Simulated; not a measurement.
**Field-gradient calculation of HfO2**

The run: field-gradient calculation of HfO2 (6 atoms in the cell). Method and program: DFT, r2SCAN, plane-wave PAW, default files, scalar-relativistic, no spin polarisation.

The structure derives from a Materials Project entry. It belongs to a series of runs on one base structure; here: functional r2SCAN.

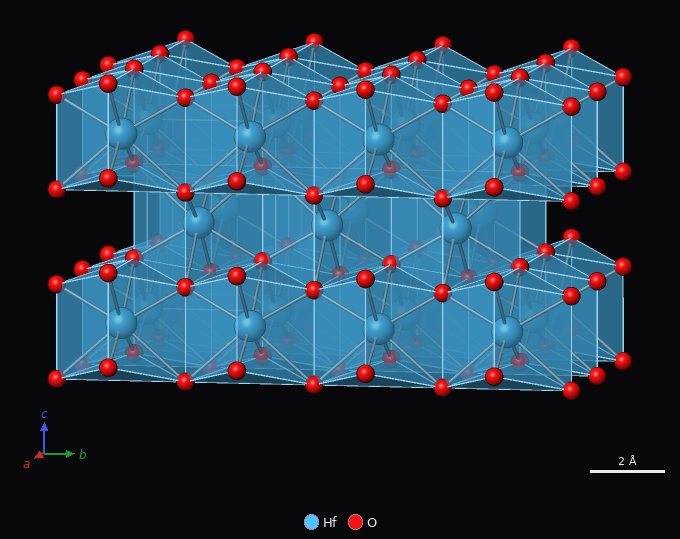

Fig. 1: The input geometry (polyhedral view of the cell of the calculation, repeated 2 × 3 × 1, seen slightly off an axis; polyhedra are completed across the faces of the cell).

**Key numbers**

| quantity | value |
| --- | --- |
| outcome | converged |
| space group (tolerance 0.01 Å) | P4₂/nmc (137) |
| electrons treated | 76 |
| free energy | −33752.5673 eV |
| Fermi energy | 17.477 eV |
| gap on the k-point mesh | 5.32 eV |
| pressure | 4.12 GPa |
| field gradient V_zz (10²¹ V/m²) | Hf 15.09, Hf 15.09, O 0.93, O 0.93, O 0.93, O 0.93 |
| largest force (length of the vector) | 0.063 eV/Å |
| hardware | 1 thread of Arm Neoverse N1, 54 GiB of memory available, shared host |
| wall time | 55 s |
| peak memory | 0.59 GiB |

**Remarks**

Warnings of the run: the field gradients leave out spin–orbit coupling. Spin–orbit coupling is left out, which matters for Hf.

**The input**
```yaml
crystal:
  lattice:
    - [3.55801933, 0.0, 0.0]
    - [0.0, 3.55801933, 0.0]
    - [0.0, 0.0, 5.17186121]
  atoms:
    - { symbol: Hf, position: [0.5, 0.5, 0.5] }
    - { symbol: Hf, position: [0.0, 0.0, 0.0] }
    - { symbol: O, position: [0.0, 0.5, 0.69720788] }
    - { symbol: O, position: [0.5, 0.0, 0.80279212] }
    - { symbol: O, position: [0.5, 0.0, 0.30279212] }
    - { symbol: O, position: [0.0, 0.5, 0.19720788] }
kpoints:
  mp_grid: { grid: [9, 9, 7] }
scf:
  occupations: { method: fermi_dirac, width: 0.01 }
hamiltonian:
  xc: r2scan
  pseudopotentials: { kind: paw }
output:
  forces: true
  stress: true
  populations: true
  efg:
    quadrupole_moments_barn: { Hf: 3.365, O: -0.02558 }
    contact_densities: true
```

Launch command:
```bash
dft run input.yaml --threads 1 --pin off --max-ram 3072MiB --backend cpu --events-out ev --progress --plain --runs-dir out
```

**The program's output**
```
Hf: output.efg is read without spin–orbit coupling, which moves field gradients at and beside such atoms by some per cent and up to a factor of two; PAW files take it under magnetization.noncollinear and magnetization.spin_orbit
Engine: dft, aarch64-unknown-linux-gnu
Pseudopotentials: kind: paw
Pseudopotential: Hf, paw, valence charge 26, recommended cutoff 500 eV (meta_gga), Hf.paw
Pseudopotential: O, paw, valence charge 6, recommended cutoff 500 eV (meta_gga), O.paw
Functional definition: r2SCAN
  parameter k0 = 0.174
  parameter k1 = 0.065
  parameter a1 = 4.9479
  exchange = r2scan_x(k0 = k0, k1 = k1, a1 = a1)
  correlation = r2scan_c
Crystal: 6 atoms, lattice volume = 65.473 Å³
Basis set: ecut = 500 eV, 1699 PW (Γ), exchange–correlation on 108×108×160 points (64 copies of the dense FFT grid, shifted against one another)
Bands: 46, of which v1, the nominal top of the filled ones, is band 38 counted from 1 (37 counted from 0)
Symmetry: 16 space group operations
Space group: P42/nmc (ITA 137), of the structure as read, at distance tolerance 4.0e-5 Å
k-points: 60 of 567
Non-local potential: Hf, projectors of the file, l = 0: 3, l = 1: 2, l = 2: 2, l = 3: 3
Non-local potential: O, projectors of the file, l = 0: 2, l = 1: 2, l = 2: 1
PAW form: soft (Blöchl's): semilocal exchange-correlation on the pseudo side does not see the compensation charge
PAW frozen core: Hf, regenerated for the run's functional (the file was generated under x = pbe(κ = 0.804, μ = 0.2195149727645171), c = pbe(β = 0.06672455060314922))
PAW frozen core: O, regenerated for the run's functional (the file was generated under x = pbe(κ = 0.804, μ = 0.2195149727645171), c = pbe(β = 0.06672455060314922))
PAW one-centre angular grid: Hf, 974 points (default); XC on 160 Gauss nodes
PAW one-centre angular grid: O, 302 points (default); XC on 160 Gauss nodes
Initial density: superposition of atomic densities (neutral atoms: chi_scale 0, normalization atom), corrected by the library's trained network
Initial wavefunctions: pseudopotential atomic-orbital guess
Functional: x = r2scan, c = r2scan; τ floored in thin density (d = 2e-4 eV/Å³)
SCF iter   1: F=—  HF=-33752.451400 eV  |F-HF|=—  |Δ(HF+E_count)|=         —  Δρ=1.08e-2  dr2=6.08e-2  dr2_τ=4.38e-1  ethr=1.77e-3  ⟨swp⟩=6.2  Hψ=8926  notcnv=0
preconditioner: auto → Resta (q_TF=auto, 2.797 Å⁻¹)  ε∞=5.0  [insulator: Δε(μ)=5.455 eV  Ē_g=19.392 eV  σ=0.010 eV  W_gap=1.00  n_scr=28 (ndim 8)  ℏωp=38.9 eV  f_vac=0.056  D(μ)=0.00/eV (n_scr^D=0)  ε∞_Penn≈5.0]
SCF iter   2: F=—  HF=-33752.568370 eV  |F-HF|=—  |Δ(HF+E_count)|=   1.17e-1  Δρ=5.82e-3  dr2=1.68e-2  dr2_τ=2.44e-3  ethr=8.01e-5  ⟨swp⟩=2.1  Hψ=5792  notcnv=0  defer=222
SCF iter   3: F=—  HF=-33752.567056 eV  |F-HF|=—  |Δ(HF+E_count)|=   1.31e-3  Δρ=3.52e-3  dr2=3.32e-3  dr2_τ=8.03e-4  ethr=2.21e-5  ⟨swp⟩=2.0  Hψ=4356  notcnv=0  defer=222
SCF iter   4: F=—  HF=-33752.567237 eV  |F-HF|=—  |Δ(HF+E_count)|=   1.81e-4  Δρ=9.80e-4  dr2=3.63e-4  dr2_τ=6.76e-5  ethr=4.37e-6  ⟨swp⟩=2.0  Hψ=4356  notcnv=0  defer=222
SCF iter   5: F=—  HF=-33752.567271 eV  |F-HF|=—  |Δ(HF+E_count)|=   3.36e-5  Δρ=1.66e-4  dr2=9.82e-6  dr2_τ=1.64e-6  ethr=4.77e-7  ⟨swp⟩=2.0  Hψ=4490  notcnv=0  defer=222
SCF iter   6: F=—  HF=-33752.567282 eV  |F-HF|=—  |Δ(HF+E_count)|=   1.10e-5  Δρ=2.43e-5  dr2=3.23e-7  dr2_τ=3.42e-8  ethr=1.29e-8  ⟨swp⟩=2.0  Hψ=4561  notcnv=0  defer=222
SCF iter   7: F=-33752.567282 eV  HF=-33752.567282 eV  |F-HF|=2.74e-9  |Δ(HF+E_count)|=   6.87e-8  Δρ=7.68e-6  dr2=3.99e-8  dr2_τ=2.00e-9  ethr=1.32e-10  ⟨swp⟩=9.5  Hψ=12180  notcnv=0
SCF 1 converged in 7 iterations: F = -33752.567282 eV  dr2 = 3.99e-8
  greatest PAW one-centre occupation: 0.999 electrons in one spin orbital (limit 2), on the Hf atom at site 1 (counted from 0), in its partial waves of l = 3
```

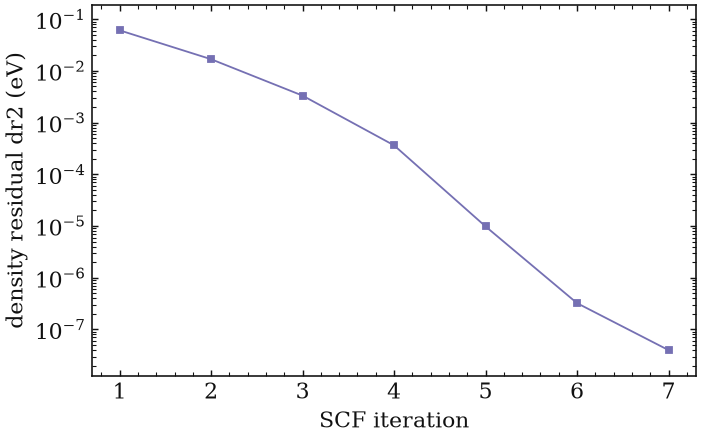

Fig. 2: Convergence of the self-consistent field: density residual dr2 against the SCF iteration. The residual falls at every step.

```
SCF converged after 7 iterations
Free energy (F): -33752.567282 eV
Harris-Foulkes:  -33752.567282 eV  (|F-HF|=2.74e-9)
Internal energy: -33752.567282 eV  (E = F + TS)
E sigma→0 (E₀):  -33752.567282 eV
Fermi energy:    17.476971 eV
--- Per-component energies (eV) ---
  E_band       = 43.305436
  E_kinetic    = 1553.253941
  E_local      = -11587.651335  (includes V_loc(G=0)·N_el)
  E_nonlocal   = -2304.175597
  E_hartree    = 5320.144816
  E_xc         = -862.980831
  E_vxc        = -1011.951306  (∫ρ·V_xc dr)
  E_paw        = -14543.908675  (= ΣΔE_a)
  E_vpaw       = 2698.231462  (= ΣTr[D̂ρ^β])
  E_aug_tail   = 0.004116  (compensation charges beyond the density's cutoff)
  E_vtau       = 55.307581  (kinetic-family band-sum trace: ∫τ·v_τ [+ j·A + Jᵃ·Aᵃ] dr)
  E_ewald      = -11327.768996
  E_core_change = 0.515280  (= ΣΔE_core)
  E_smearing   = -0.000000  (= −TS)
  E_closure    = 0.000000  (closes the sum)
  Σ components = -33752.567282   (vs F -33752.567282, Δ=0.00e0)
--- Forces (eV/Å), atoms counted from 1 ---
  atom   1  Hf     0.00000000     0.00000000    -0.00000000
  atom   2  Hf     0.00000000     0.00000000     0.00000000
  atom   3  O      0.00000000     0.00000000     0.06336594
  atom   4  O      0.00000000     0.00000000    -0.06336594
  atom   5  O      0.00000000     0.00000000    -0.06336594
  atom   6  O      0.00000000     0.00000000     0.06336594
  max |Σ_I F_I| component: 4.16e-17 eV/Å
--- Stress (GPa, compression-positive) ---
        4.322871       0.000000       0.000000
        0.000000       4.322871       0.000000
        0.000000       0.000000       3.716404
  P = ⅓ Tr σ = 4.1207 GPa (41.207 kbar)
--- PAW observables at the nuclei: V_zz in 10²¹ V/m², potentials from the cell's mean, atoms counted from 1 ---
  atom   1  Hf V_zz =   +15.088564   η = 0.0000   by run symmetry: allowed   C_q = +1227.6861 MHz
            electrostatic potential = -14181.627419 V   contact ρ = 7525044.672819 e/Å³
  atom   2  Hf V_zz =   +15.088564   η = 0.0000   by run symmetry: allowed   C_q = +1227.6861 MHz
            electrostatic potential = -14181.627419 V   contact ρ = 7525044.672819 e/Å³
  atom   3  O  V_zz =    +0.928581   η = 0.0603   by run symmetry: allowed   C_q = -0.5743 MHz
            electrostatic potential = -631.660558 V   contact ρ = 2151.200491 e/Å³
  atom   4  O  V_zz =    +0.928581   η = 0.0603   by run symmetry: allowed   C_q = -0.5743 MHz
            electrostatic potential = -631.660558 V   contact ρ = 2151.200491 e/Å³
  atom   5  O  V_zz =    +0.928581   η = 0.0603   by run symmetry: allowed   C_q = -0.5743 MHz
            electrostatic potential = -631.660558 V   contact ρ = 2151.200491 e/Å³
  atom   6  O  V_zz =    +0.928581   η = 0.0603   by run symmetry: allowed   C_q = -0.5743 MHz
            electrostatic potential = -631.660558 V   contact ρ = 2151.200491 e/Å³
--- Band table (eV; the first three rows and the last of 60) ---
  k-point 0: bands = ["-46.8958", "-46.8779", "-15.3158", "-14.9053", "-14.9053", "-14.8533", "-14.7921", "-14.7921", "-4.2654", "-2.6732", "-2.3123", "-1.8396", "4.7513", "4.7513", "4.7570", "4.7660", "4.7660", "4.7784", "4.7882", "4.7958", "4.7958", "4.8137", "4.8156", "4.8156", "4.8217", "4.9701", "9.4266", "9.9615", "10.1669", "10.1669", "12.1127", "12.1127", "13.4818", "13.4818", "14.1599", "14.6794", "14.7424", "14.7424", "20.1280", "20.1509", "21.3883", "21.5940", "22.0491", "23.0601", "24.5514", "24.5514"]
  k-point 1: bands = ["-46.8949", "-46.8788", "-15.2949", "-14.8998", "-14.8998", "-14.8784", "-14.7978", "-14.7978", "-4.1799", "-2.6336", "-2.4321", "-1.8752", "4.7521", "4.7521", "4.7564", "4.7669", "4.7669", "4.7862", "4.7895", "4.7949", "4.7949", "4.8124", "4.8140", "4.8145", "4.8145", "4.9560", "9.6137", "10.1652", "10.2217", "10.2217", "11.9080", "11.9080", "13.6501", "13.6501", "13.8266", "14.3669", "14.7560", "14.7560", "20.2109", "20.2401", "21.3856", "21.5072", "22.3163", "23.3855", "24.5815", "24.5815"]
  k-point 2: bands = ["-46.8925", "-46.8813", "-15.2352", "-14.9474", "-14.8842", "-14.8842", "-14.8135", "-14.8135", "-3.9368", "-2.7418", "-2.5209", "-1.9882", "4.7544", "4.7544", "4.7582", "4.7688", "4.7688", "4.7929", "4.7931", "4.7931", "4.7964", "4.8065", "4.8088", "4.8117", "4.8117", "4.9202", "10.1508", "10.3822", "10.3822", "10.7370", "11.4992", "11.4992", "12.9940", "13.5789", "13.9403", "13.9403", "14.7865", "14.7865", "20.3839", "20.5437", "21.2751", "21.3789", "22.9421", "24.1614", "24.6864", "24.6864"]
  k-point 59: bands = ["-46.8753", "-46.8752", "-15.2007", "-15.1927", "-15.1334", "-15.1204", "-14.9503", "-14.9496", "-2.3585", "-2.3255", "-2.2869", "-2.2442", "4.7328", "4.7335", "4.7566", "4.7577", "4.7677", "4.7678", "4.7713", "4.7714", "4.7768", "4.7779", "4.8174", "4.8181", "4.8268", "4.8276", "10.0262", "10.0743", "10.6196", "10.6709", "12.4837", "12.5978", "12.9082", "13.0783", "13.5438", "13.5728", "14.7237", "14.7440", "21.3055", "21.3408", "21.6073", "21.6261", "22.8644", "22.9576", "22.9904", "23.0309"]
--- Löwdin populations: 6 sites ---
  site symbol       q [e]
     0     Hf     24.4885
     1     Hf     24.4885
     2      O      6.7077
     3      O      6.7077
     4      O      6.7077
     5      O      6.7077
  spilling = 0.002528 (of n_electrons = 76.000000)
```

**File populations.tsv**
```
# site	symbol	l	j	q
# orbitals = lowdin
# n_electrons = 76.000000
# spilling = 0.002528
0	Hf	0_5S	-	1.967428
0	Hf	0_6S	-	0.421398
0	Hf	1_5P	-	5.981446
0	Hf	2_5D	-	2.121285
0	Hf	3_4F	-	13.996985
1	Hf	0_5S	-	1.967428
1	Hf	0_6S	-	0.421398
1	Hf	1_5P	-	5.981446
1	Hf	2_5D	-	2.121285
1	Hf	3_4F	-	13.996985
2	O	0_2S	-	1.695816
2	O	1_2P	-	5.011874
3	O	0_2S	-	1.695816
3	O	1_2P	-	5.011874
4	O	0_2S	-	1.695816
4	O	1_2P	-	5.011874
5	O	0_2S	-	1.695816
5	O	1_2P	-	5.011874
```
